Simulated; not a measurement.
**Single-point calculation, with input and output: ZnGaO2**

ZnGaO2 (Ima2, 16 atoms in the cell), computed with DFT, PBEsol, plane waves, PAW, no spin polarisation.

The structure derives from a Materials Project entry. Figures and captions count atoms from 1; the log counts them from 0 in places.

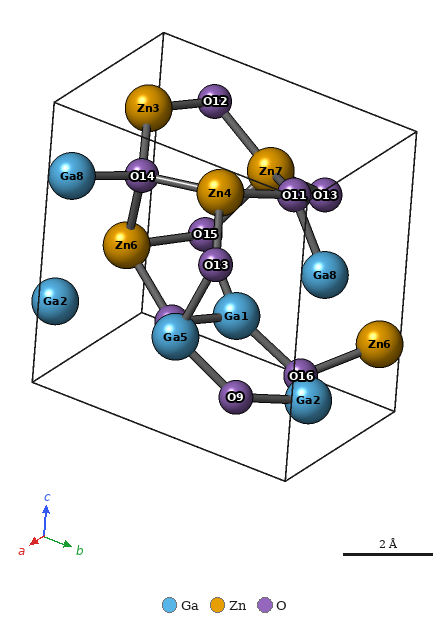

*The input geometry (ball-and-stick view of the cell of the calculation, seen slightly off an axis; atoms are numbered from 1 in the order of the input).*

**Input**
```yaml
crystal:
  lattice:
    - [-5.4831922935, 0.1853080746, 3.1776371707]
    - [5.4831922935, -0.1853080746, 3.1776371707]
    - [-0.1853080746, 5.4831922935, -3.1776371707]
  atoms:
    - { symbol: Ga, position: [0.25, 0.4640869663, 0.2140869663] }
    - { symbol: Ga, position: [0.75, 0.9640869663, 0.2140869663] }
    - { symbol: Zn, position: [0.25, 0.0648896838, 0.8148896838] }
    - { symbol: Zn, position: [0.75, 0.5648896838, 0.8148896838] }
    - { symbol: Ga, position: [0.8182923377, 0.4630609216, 0.2813532593] }
    - { symbol: Zn, position: [0.288365254, 0.0368595593, 0.3252248133] }
    - { symbol: Zn, position: [0.211634746, 0.5368595593, 0.7484943053] }
    - { symbol: Ga, position: [0.6817076623, -0.0369390784, 0.644768584] }
    - { symbol: O, position: [0.8864246, 0.7403370122, 0.1799352479] }
    - { symbol: O, position: [0.4395982357, 0.293510648, 0.1799352479] }
    - { symbol: O, position: [0.6135754, 0.793510648, 0.8539124122] }
    - { symbol: O, position: [0.0604017643, 0.2403370122, 0.8539124122] }
    - { symbol: O, position: [-0.011440408, 0.6631391733, 0.6516987652] }
    - { symbol: O, position: [0.511440408, 0.1631391733, 0.6745795813] }
    - { symbol: O, position: [0.1352232621, 0.2741160356, 0.4093392976] }
    - { symbol: O, position: [0.3647767379, 0.7741160356, 0.1388927735] }
basis:
  ecutwfc: 420
kpoints:
  mp_grid: { grid: [8, 8, 8] }
hamiltonian:
  xc: pbesol
scf:
  occupations: { method: fermi_dirac, width: 0.2 }
  n_extra_bands: 8
output:
  forces: true
  eigenvalues: true
  stress: true
```

Run on 2 threads of Intel Xeon (Granite Rapids), 32 GiB of memory available, shared host.

Launched with:
```bash
dft run input.yaml --threads 2 --pin off --max-ram 5120MiB --backend cpu --events-out ev --progress --plain --runs-dir out
```

**Output**
```
scf.n_extra_bands = 8 over 74 filled bands (N_el = 148.0): the run solves 82 bands
Engine: dft, x86_64-unknown-linux-gnu
Pseudopotentials: kind: paw
Pseudopotential: Ga, paw, valence charge 13, recommended cutoff 420 eV (normal), Ga.paw
Pseudopotential: Zn, paw, valence charge 12, recommended cutoff 420 eV (normal), Zn.paw
Pseudopotential: O, paw, valence charge 6, recommended cutoff 420 eV (normal), O.paw
Functional definition: PBEsol
  exchange = pbesol_x
  correlation = pbesol_c
Crystal: 16 atoms, lattice volume = 190.856 Å³
Basis set: ecut = 420 eV, 3787 PW (Γ), exchange–correlation on 90×90×90 points (8 copies of the dense FFT grid, shifted against one another)
Bands: 82, of which v1, the nominal top of the filled ones, is band 74 counted from 1 (73 counted from 0)
Symmetry: 4 space group operations
Space group: Ima2 (ITA 46), of the structure as read, at distance tolerance 5.8e-5 Å
k-points: 95 of 512 (time reversal used)
Non-local potential: Ga, projectors of the file, l = 0: 2, l = 1: 2, l = 2: 3, l = 3: 1
Non-local potential: Zn, projectors of the file, l = 0: 2, l = 1: 2, l = 2: 3, l = 3: 1
Non-local potential: O, projectors of the file, l = 0: 2, l = 1: 2, l = 2: 1
PAW form: soft (Blöchl's): semilocal exchange-correlation on the pseudo side does not see the compensation charge
PAW frozen core: Ga, regenerated for the run's functional, and the local potential with it (the file was generated under x = pbe(κ = 0.804, μ = 0.2195149727645171), c = pbe(β = 0.06672455060314922))
PAW frozen core: Zn, regenerated for the run's functional, and the local potential with it (the file was generated under x = pbe(κ = 0.804, μ = 0.2195149727645171), c = pbe(β = 0.06672455060314922))
PAW frozen core: O, regenerated for the run's functional, and the local potential with it (the file was generated under x = pbe(κ = 0.804, μ = 0.2195149727645171), c = pbe(β = 0.06672455060314922))
PAW one-centre angular grid: Ga, 590 points (default); XC on 64 Gauss nodes
PAW one-centre angular grid: Zn, 590 points (default); XC on 64 Gauss nodes
PAW one-centre angular grid: O, 110 points (default); XC on 64 Gauss nodes
Initial density: superposition of atomic densities (neutral atoms: chi_scale 0, normalization atom), corrected by the library's trained network
Initial wavefunctions: pseudopotential atomic-orbital guess
Functional: x = pbesol(κ = 0.804, μ = 0.12345679012345678), c = pbesol(β = 0.046)
SCF iter   1: F=—  HF=-32584.814391 eV  |F-HF|=—  |Δ(HF+E_count)|=         —  Δρ=1.59e-2  dr2=4.23e-1  ethr=1.77e-3  ⟨swp⟩=5.2  Hψ=27359  notcnv=0
preconditioner: auto → Resta (q_TF=auto, 2.615 Å⁻¹)  ε∞=7.5  [insulator: Δε(μ)=0.829 eV  Ē_g=12.841 eV  σ=0.200 eV  W_gap=0.77  n_scr=62 (ndim 8)  ℏωp=32.7 eV  f_vac=0.012  D(μ)=0.40/eV (n_scr^D=0)  ε∞_Penn≈7.5]
SCF iter   2: F=—  HF=-32584.711539 eV  |F-HF|=—  |Δ(HF+E_count)|=   1.03e-1  Δρ=3.89e-3  dr2=4.73e-2  ethr=2.86e-4  ⟨swp⟩=2.0  Hψ=16121  notcnv=0
SCF iter   3: F=—  HF=-32584.703143 eV  |F-HF|=—  |Δ(HF+E_count)|=   8.40e-3  Δρ=2.06e-3  dr2=2.10e-2  ethr=3.19e-5  ⟨swp⟩=2.0  Hψ=8293  notcnv=0
SCF iter   4: F=—  HF=-32584.698087 eV  |F-HF|=—  |Δ(HF+E_count)|=   5.06e-3  Δρ=1.85e-3  dr2=5.61e-3  ethr=1.42e-5  ⟨swp⟩=2.7  Hψ=15168  notcnv=0
SCF iter   5: F=—  HF=-32584.696611 eV  |F-HF|=—  |Δ(HF+E_count)|=   1.48e-3  Δρ=3.95e-4  dr2=2.44e-4  ethr=3.79e-6  ⟨swp⟩=2.0  Hψ=14198  notcnv=0
SCF iter   6: F=—  HF=-32584.696644 eV  |F-HF|=—  |Δ(HF+E_count)|=   3.35e-5  Δρ=1.85e-4  dr2=5.62e-5  ethr=1.65e-7  ⟨swp⟩=2.0  Hψ=14493  notcnv=0
SCF iter   7: F=—  HF=-32584.696597 eV  |F-HF|=—  |Δ(HF+E_count)|=   4.74e-5  Δρ=6.48e-5  dr2=6.55e-6  ethr=3.80e-8  ⟨swp⟩=2.0  Hψ=13745  notcnv=0
SCF iter   8: F=—  HF=-32584.696598 eV  |F-HF|=—  |Δ(HF+E_count)|=   9.87e-7  Δρ=2.73e-5  dr2=1.39e-6  ethr=4.42e-9  ⟨swp⟩=2.0  Hψ=14251  notcnv=0
SCF iter   9: F=—  HF=-32584.696598 eV  |F-HF|=—  |Δ(HF+E_count)|=   7.44e-8  Δρ=1.54e-5  dr2=3.56e-7  ethr=9.37e-10  ⟨swp⟩=2.2  Hψ=14996  notcnv=0
SCF iter  10: F=-32584.696598 eV  HF=-32584.696598 eV  |F-HF|=6.31e-9  |Δ(HF+E_count)|=   7.60e-8  Δρ=3.43e-6  dr2=2.08e-8  ethr=6.76e-11  ⟨swp⟩=5.4  Hψ=30732  notcnv=0
SCF 1 converged in 10 iterations: F = -32584.696598 eV  dr2 = 2.08e-8
  greatest PAW one-centre occupation: 0.996 electrons in one spin orbital (limit 2), on the Ga atom at site 1 (counted from 0), in its partial waves of l = 2
```

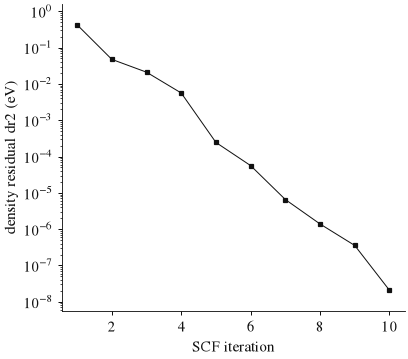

*Convergence of the self-consistent field: density residual dr2 against the SCF iteration.*

The residual falls at every step.

```
SCF converged after 10 iterations
Free energy (F): -32584.696598 eV
Harris-Foulkes:  -32584.696598 eV  (|F-HF|=6.31e-9)
Internal energy: -32584.618569 eV  (E = F + TS)
E sigma→0 (E₀):  -32584.657583 eV
Entropy (-TS):   -0.078029 eV (-4.877 meV/atom)
Fermi energy:    9.800886 eV
--- Per-component energies (eV) ---
  E_band       = -1.832343
  E_kinetic    = 2384.421261
  E_local      = -16488.833264  (includes V_loc(G=0)·N_el)
  E_nonlocal   = 4588.809708
  E_hartree    = 7133.253927
  E_xc         = -1391.972335
  E_vxc        = -1181.599559  (∫ρ·V_xc dr)
  E_paw        = -16213.302388  (= ΣΔE_a)
  E_vpaw       = -3571.159104  (= ΣTr[D̂ρ^β])
  E_aug_tail   = 0.017578  (compensation charges beyond the density's cutoff)
  E_ewald      = -12603.936690
  E_core_change = 6.923634  (= ΣΔE_core)
  E_smearing   = -0.078029  (= −TS)
  E_closure    = 0.000000  (closes the sum)
  Σ components = -32584.696598   (vs F -32584.696598, Δ=0.00e0)
--- Forces (eV/Å), atoms counted from 1 ---
  atom   1  Ga     0.01252303     0.01252303     0.00000000
  atom   2  Ga     0.01252303     0.01252303    -0.00000000
  atom   3  Zn    -0.00337963    -0.00337963     0.00000000
  atom   4  Zn    -0.00337963    -0.00337963    -0.00000000
  atom   5  Ga     0.00669388     0.01155976     0.00000000
  atom   6  Zn    -0.00517398    -0.00072152     0.00000000
  atom   7  Zn    -0.00072152    -0.00517398    -0.00000000
  atom   8  Ga     0.01155976     0.00669388     0.00000000
  atom   9  O     -0.01476946     0.00330544    -0.00942589
  atom  10  O     -0.01476946     0.00330544     0.00942589
  atom  11  O      0.00330544    -0.01476946     0.00942589
  atom  12  O      0.00330544    -0.01476946    -0.00942589
  atom  13  O     -0.00539663    -0.01407670     0.00000000
  atom  14  O     -0.01407670    -0.00539663     0.00000000
  atom  15  O      0.00570768     0.00609685     0.00000000
  atom  16  O      0.00609685     0.00570768     0.00000000
  max |Σ_I F_I| component: 4.81e-5 eV/Å
--- Stress (GPa, compression-positive) ---
        0.001125      -0.003808       0.000000
       -0.003808       0.001125       0.000000
        0.000000       0.000000       0.158558
  P = ⅓ Tr σ = 0.0536 GPa (0.536 kbar)
--- Band table (eV; the first three rows and the last of 95) ---
  k-point 0: bands = ["-10.8375", "-10.0835", "-10.0009", "-9.8459", "-9.7019", "-9.6756", "-9.6342", "-9.4178", "-5.6541", "-5.6381", "-5.6035", "-5.5838", "-5.5790", "-5.5635", "-5.5563", "-5.4838", "-5.4674", "-5.1833", "-5.0049", "-4.9837", "-4.9794", "-4.9774", "-4.9340", "-4.9219", "-4.8977", "-4.8970", "-4.8675", "-4.8142", "0.7784", "0.8720", "1.4141", "1.5239", "1.7660", "1.7955", "2.0062", "2.2119", "2.2624", "2.3438", "2.3488", "2.5341", "2.6227", "2.6701", "2.7982", "2.8960", "2.9479", "3.0636", "3.0647", "3.1926", "3.2464", "3.3428", "3.3653", "3.5040", "3.5301", "3.5741", "3.7969", "3.8996", "4.0069", "4.6950", "4.8547", "5.1181", "5.2319", "5.5901", "5.5965", "5.8213", "5.9020", "5.9704", "6.3549", "6.3836", "6.5358", "6.9681", "7.0752", "7.1038", "7.2045", "9.3683", "11.0814", "11.4120", "12.5860", "12.5984", "13.3586", "13.3801", "13.6289", "13.7318"]
  k-point 1: bands = ["-10.8156", "-10.0868", "-10.0254", "-9.8504", "-9.7001", "-9.6876", "-9.6244", "-9.4103", "-5.6548", "-5.6386", "-5.6055", "-5.5860", "-5.5791", "-5.5697", "-5.5518", "-5.4828", "-5.4698", "-5.1880", "-5.0044", "-4.9833", "-4.9794", "-4.9780", "-4.9336", "-4.9211", "-4.8988", "-4.8948", "-4.8678", "-4.8095", "0.7721", "0.9197", "1.3535", "1.6020", "1.7816", "1.8137", "2.0126", "2.2046", "2.2692", "2.3434", "2.3477", "2.5348", "2.6217", "2.6730", "2.7978", "2.9175", "2.9215", "3.0315", "3.0778", "3.2122", "3.2147", "3.3315", "3.3514", "3.4987", "3.5184", "3.6004", "3.8005", "3.9918", "4.0429", "4.6903", "4.7268", "5.0332", "5.3224", "5.4136", "5.6793", "5.8465", "5.9032", "5.9284", "6.3301", "6.3987", "6.5043", "6.8175", "7.0810", "7.1887", "7.3963", "9.3050", "11.0747", "11.3348", "12.5765", "12.6778", "13.2196", "13.5567", "13.6869", "13.7378"]
  k-point 2: bands = ["-10.7556", "-10.0974", "-10.0947", "-9.8532", "-9.7077", "-9.6961", "-9.6100", "-9.3948", "-5.6579", "-5.6400", "-5.6095", "-5.5944", "-5.5794", "-5.5730", "-5.5485", "-5.4808", "-5.4754", "-5.1978", "-5.0031", "-4.9841", "-4.9829", "-4.9750", "-4.9350", "-4.9189", "-4.9015", "-4.8894", "-4.8681", "-4.7975", "0.7532", "1.0540", "1.2965", "1.6662", "1.8464", "1.8554", "2.0275", "2.1534", "2.3103", "2.3466", "2.4054", "2.5447", "2.6234", "2.6798", "2.7910", "2.8777", "2.8979", "2.9906", "3.0870", "3.1212", "3.1291", "3.3300", "3.3629", "3.4544", "3.5602", "3.7271", "3.8126", "4.0993", "4.1684", "4.5712", "4.6383", "4.8335", "5.3606", "5.3900", "5.6646", "5.7635", "5.9240", "5.9371", "6.2635", "6.3049", "6.4382", "6.7453", "7.1311", "7.1425", "7.8385", "9.1624", "11.0600", "11.1376", "12.6544", "12.7415", "12.9480", "13.7057", "13.8974", "13.9317"]
  k-point 94: bands = ["-10.5011", "-10.1732", "-10.1280", "-9.9442", "-9.7780", "-9.7433", "-9.6791", "-9.2977", "-5.6660", "-5.6437", "-5.6347", "-5.6181", "-5.5959", "-5.5808", "-5.5357", "-5.4898", "-5.4752", "-5.2398", "-5.0017", "-4.9926", "-4.9847", "-4.9684", "-4.9431", "-4.9344", "-4.9066", "-4.8950", "-4.8686", "-4.7102", "0.7354", "1.3480", "1.7153", "1.8961", "1.9806", "1.9832", "2.0249", "2.1561", "2.2494", "2.3436", "2.4846", "2.4968", "2.6199", "2.7128", "2.7134", "2.7424", "2.8592", "2.8645", "2.9566", "3.0164", "3.1382", "3.1817", "3.4039", "3.4111", "3.4242", "3.9229", "3.9327", "4.1338", "4.2766", "4.3282", "4.6710", "5.1354", "5.2958", "5.4823", "5.5971", "5.6971", "5.7712", "5.8515", "5.9840", "6.1791", "6.4273", "6.4466", "6.7549", "6.9365", "8.6183", "8.6808", "10.8600", "11.6061", "11.8865", "12.7899", "13.3388", "14.1123", "14.3453", "14.3650"]
```

**Key numbers**

| quantity | value |
| --- | --- |
| outcome | converged |
| space group (tolerance 0.01 Å) | Ima2 (46) |
| electrons treated | 148 |
| free energy | −32584.6966 eV |
| Fermi energy | 9.801 eV |
| gap on the k-point mesh | 0.85 eV |
| pressure | 0.05 GPa |
| largest force (length of the vector) | 0.018 eV/Å |
| wall time | 38 s (CPU time 76 s) |
| peak memory | 1.3 GiB |

**Remarks**

Settings chosen away from the usual ones: scf.occupations.method set to fermi_dirac (from gaussian); scf.occupations.width set to 0.2 (from 0.1); scf.n_extra_bands set to 8. These settings are looser than, or depart from, a standard set-up, so the numbers are not reference values for this system.
